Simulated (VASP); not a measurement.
# NbP: zone-centre modes as displacements

NbP, tetragonal, space group I4₁md (No. 109). Drawn are three of the zone-centre modes. The arrows give direction and relative size of each atom's displacement. Modes computed with PBEsol in VASP, at the computed lattice constants.

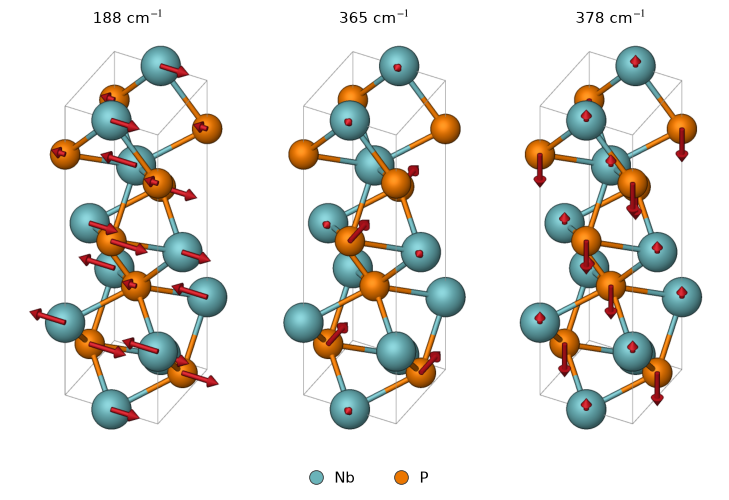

The mode at 188 cm⁻¹ is twofold, so the motion can also point elsewhere; in it Nb has 80 % of the kinetic energy. The mode at 365 cm⁻¹ is twofold, so the motion can also point elsewhere; in it P has 84 % of the kinetic energy. The mode at 378 cm⁻¹: P has 75 % of the kinetic energy.

Measured cost: 37 min on 8 MPI ranks of Intel Xeon 6975P-C (Granite Rapids), shared host (VASP, DFPT phonons, PBEsol, NbP, 4 atoms, k-mesh 14×14×14, cutoff 450 eV).
